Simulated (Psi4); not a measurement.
**SF2 (sulfur difluoride) at B3LYP/6-31G(d) (Cartesian functions)**

What is the vertical ionisation energy of SF2 (sulfur difluoride) at B3LYP/6-31G* (Cartesian functions)? The job is set up through a Python script.

Program for the calculation: Psi4 1.11.

**The experiment to reproduce.**

From NIST CCCBDB, for the gas: dipole moment 1.05 D.

How close the calculation comes is told below.

## 1. The system as given

The species is SF2 (3 atoms), meant as a singlet with charge 0. As SMILES, `FSF`. Geometry: relaxed at PBE0-D4/def2-TZVP.

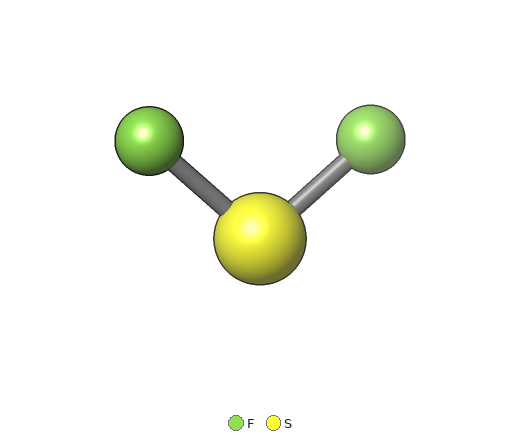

Viewed from a chosen angle; fluorine green, sulfur yellow.

## 2. Energy and gradient at B3LYP/6-31G(d) (Cartesian functions)

Input file f2s.xyz:

```xyz
3
F2S
F      0.440140     1.116450     0.365400
S     -0.601990     0.126530    -0.315250
F      0.161840    -1.242970    -0.050150
```

Input file calc.py:

```python
import psi4

psi4.set_memory(1600000000)
psi4.set_num_threads(1)
psi4.core.set_output_file('output.dat', False)

with open('f2s.xyz') as f:
    atoms = ''.join(f.readlines()[2:])
geom = psi4.geometry('0 1\n' + atoms + 'symmetry c1\nno_reorient\nno_com')

psi4.set_options(dict(puream=False, e_convergence=1e-09, d_convergence=1e-08, scf_type='pk', dft_radial_points=99, dft_spherical_points=590))

energy_value, wavefunction = psi4.gradient("b3lyp/6-31G*", molecule=geom, return_wfn=True)
print('gradient / Eh bohr^-1')
print(energy_value.np.round(6))
print(f'energy = {wavefunction.energy():.10f} Eh')
```

Run with:

```
python calc.py
```

output.dat:

```text
[...]
  Running in c1 symmetry.
[...]
  Nuclear repulsion =  113.601141047721853
[...]
  Multiplicity = 1
[...]
  Nalpha       = 17
  Nbeta        = 17
[...]
    Number of basis functions: 49
[...]
   @RKS iter   1:  -597.75609922791523   -1.37168e-01   7.40364e-03 DIIS/ADIIS
[...]
   @RKS iter  10:  -597.79652359240981   -3.97904e-12   4.84539e-09 DIIS
[...]
    Orbital Energies [Eh]
    ---------------------
    Doubly Occupied:
       1A    -89.017395     2A    -24.735168     3A    -24.735167
       4A     -8.065042     5A     -6.034156     6A     -6.029489
       7A     -6.014408     8A     -1.258258     9A     -1.216038
      10A     -0.731241    11A     -0.556871    12A     -0.514004
      13A     -0.495730    14A     -0.444610    15A     -0.432125
      16A     -0.419415    17A     -0.242712
[...]
  @RKS Final Energy:  -597.79652359240981
   => Energetics <=
    Nuclear Repulsion Energy =            113.6011410477218533
    One-Electron Energy =               -1054.0634027074852384
    Two-Electron Energy =                 380.2847330762697311
    DFT Exchange-Correlation Energy =     -37.6189950089162153
    Empirical Dispersion Energy =           0.0000000000000000
    VV10 Nonlocal Energy =                  0.0000000000000000
    Total Energy =                       -597.7965235924098124
[...]
 Multipole Moments:
 ------------------------------------------------------------------------------------
     Multipole            Electronic (a.u.)      Nuclear  (a.u.)        Total (a.u.)
 ------------------------------------------------------------------------------------
 L = 1.  Multiply by 2.5417464519 to convert [e a0] to [Debye]
 Dipole X            :          7.5720414           -7.9633437           -0.3913023
 Dipole Y            :         -1.5916817            1.6739194            0.0822377
 Dipole Z            :          3.9652341           -4.1701531           -0.2049190
 Magnitude           :                                                    0.4493021
[...]
  -Total Gradient:
     Atom            X                  Y                   Z
    ------   -----------------  -----------------  -----------------
       1       -0.014170232431    -0.016440966789    -0.009587657171
       2        0.023912255863    -0.005028576404     0.012522138393
       3       -0.009701623706     0.021461057031    -0.002913324017
[...]
```

Standard output:

```text
gradient / Eh bohr^-1
[[-0.01417  -0.016441 -0.009588]
 [ 0.023912 -0.005029  0.012522]
 [-0.009702  0.021461 -0.002913]]
energy = -597.7965235924 Eh
```

Run time: 4.8 s. Hardware: 1 thread of Intel Xeon Platinum 8488C (Sapphire Rapids), shared host; peak memory 0.43 GiB.

## 3. The doublet cation at the same level

f2s.xyz is that of step 2.

Input file job.py:

```python
import psi4

psi4.set_memory('1600 MB')
psi4.set_num_threads(1)
psi4.set_output_file('psi4.out', False)

with open('f2s.xyz') as f:
    atoms = ''.join(f.readlines()[2:])
m = psi4.geometry('1 2\n' + atoms + 'symmetry c1\nno_reorient\nno_com')

options = {'basis': '6-31G*', 'reference': 'uks', 'puream': False, 'e_convergence': 1e-09, 'd_convergence': 1e-08, 'scf_type': 'pk', 'dft_radial_points': 99, 'dft_spherical_points': 590, 'maxiter': 100}
psi4.set_options(options)

result, w = psi4.gradient("B3LYP", molecule=m, return_wfn=True)
print('gradient / Eh bohr^-1')
print(result.np.round(6))
print(f'energy = {w.energy():.10f} Eh')
for k, v in sorted(psi4.core.scalar_variables().items()):
    print(f'{k:45s} {v:18.10f}')
```

Run with:

```
python job.py
```

psi4.out:

```text
[...]
  Running in c1 symmetry.
[...]
  Nuclear repulsion =  113.601141047721853
[...]
  Multiplicity = 2
[...]
  Nalpha       = 17
  Nbeta        = 16
[...]
    Number of basis functions: 49
[...]
   @UKS iter   1:  -597.36414936903134    2.54782e-01   8.01730e-03 DIIS/ADIIS
[...]
   @UKS iter  11:  -597.43073991211691   -2.27374e-12   8.95692e-09 DIIS
[...]
   @S^2 Observed:                7.530798530E-01
[...]
    Orbital Energies [Eh]
    ---------------------
    Alpha Occupied:
       1A    -89.434774     2A    -25.079950     3A    -25.079948
       4A     -8.471375     5A     -6.436756     6A     -6.434492
       7A     -6.431794     8A     -1.592566     9A     -1.545945
      10A     -1.087020    11A     -0.882197    12A     -0.842150
      13A     -0.839207    14A     -0.775562    15A     -0.749503
      16A     -0.747906    17A     -0.619564
    Alpha Virtual:
      18A     -0.385237    19A     -0.347786    20A     -0.034610
      21A      0.037019    22A      0.047719    23A      0.056566
      24A      0.279570    25A      0.288827    26A      0.293568
[...]
  @UKS Final Energy:  -597.43073991211691
   => Energetics <=
    Nuclear Repulsion Energy =            113.6011410477218533
    One-Electron Energy =               -1042.1813264596305544
    Two-Electron Energy =                 368.4131231528318153
    DFT Exchange-Correlation Energy =     -37.2636776530401193
    Empirical Dispersion Energy =           0.0000000000000000
    VV10 Nonlocal Energy =                  0.0000000000000000
    Total Energy =                       -597.4307399121169055
[...]
 Multipole Moments:
 ------------------------------------------------------------------------------------
     Multipole            Electronic (a.u.)      Nuclear  (a.u.)        Total (a.u.)
 ------------------------------------------------------------------------------------
 L = 1.  Multiply by 2.5417464519 to convert [e a0] to [Debye]
 Dipole X            :          6.8647755           -7.9633437           -1.0985682
 Dipole Y            :         -1.4430207            1.6739194            0.2308987
 Dipole Z            :          3.5948547           -4.1701531           -0.5752985
 Magnitude           :                                                    1.2614019
[...]
  -Total Gradient:
     Atom            X                  Y                   Z
    ------   -----------------  -----------------  -----------------
       1        0.023574068781     0.015925892493     0.014675362225
       2       -0.042298738451     0.008888243456    -0.022151360985
       3        0.018765971175    -0.024822811573     0.007497628221
[...]
```

On the terminal:

```text
gradient / Eh bohr^-1
[[ 0.023574  0.015926  0.014675]
 [-0.042299  0.008888 -0.022151]
 [ 0.018766 -0.024823  0.007498]]
energy = -597.4307399121 Eh
CURRENT ENERGY                                   -597.4307399121
CURRENT REFERENCE ENERGY                         -597.4307399121
DD SOLVATION ENERGY                                 0.0000000000
DFT FUNCTIONAL TOTAL ENERGY                      -597.4307399121
DFT TOTAL ENERGY                                 -597.4307399121
DFT VV10 ENERGY                                     0.0000000000
DFT XC ENERGY                                     -37.2636776530
GRID ELECTRONS ALPHA                               16.9999992449
GRID ELECTRONS BETA                                15.9999993549
GRID ELECTRONS TOTAL                               32.9999985998
NUCLEAR REPULSION ENERGY                          113.6011410477
ONE-ELECTRON ENERGY                             -1042.1813264596
PCM POLARIZATION ENERGY                             0.0000000000
PE ENERGY                                           0.0000000000
SCF ITERATION ENERGY                             -597.4307399121
SCF ITERATIONS                                     11.0000000000
SCF TOTAL ENERGY                                 -597.4307399121
TWO-ELECTRON ENERGY                               368.4131231528
XC GRID RADIAL POINTS                              99.0000000000
XC GRID SPHERICAL POINTS                          590.0000000000
XC GRID TOTAL POINTS                           167202.0000000000
```

It took 6.9 s on 1 thread of Intel Xeon Platinum 8488C (Sapphire Rapids), shared host; peak memory 0.43 GiB.

## 4. Results

Level: B3LYP/6-31G* (Cartesian functions).

| quantity | value |
| --- | --- |
| singlet SF2: total energy | -597.79652 Eh |
| singlet SF2: dipole moment | 1.14 D |
| singlet SF2: HOMO energy | -6.60 eV |
| singlet SF2: LUMO energy | -1.49 eV |
| singlet SF2: HOMO–LUMO gap | 5.11 eV |
| singlet SF2: largest force on an atom | 1.412 eV/Å |
| doublet cation: total energy | -597.43074 Eh |
| doublet cation: HOMO energy (highest over α and β) | -16.86 eV |
| doublet cation: LUMO energy (lowest over α and β) | -13.30 eV |
| doublet cation: ⟨S²⟩ | 0.753 |
| doublet cation: largest force on an atom | 2.497 eV/Å |
| vertical ionisation energy (to the doublet cation) | 9.953 eV |

What this shows: The vertical ionisation energy comes to 9.95 eV (230 kcal/mol). The largest force (singlet SF2) is 1.41 eV/Å: the shape isn't a stationary point for this species at this level. The negative HOMO energy of the first species, 6.60 eV, lies 3.35 eV below that difference. At B3LYP/6-31G*: Experiment gives 1.05 D for the dipole moment (NIST CCCBDB), so the computed value is 0.09 D (9 %) too high.
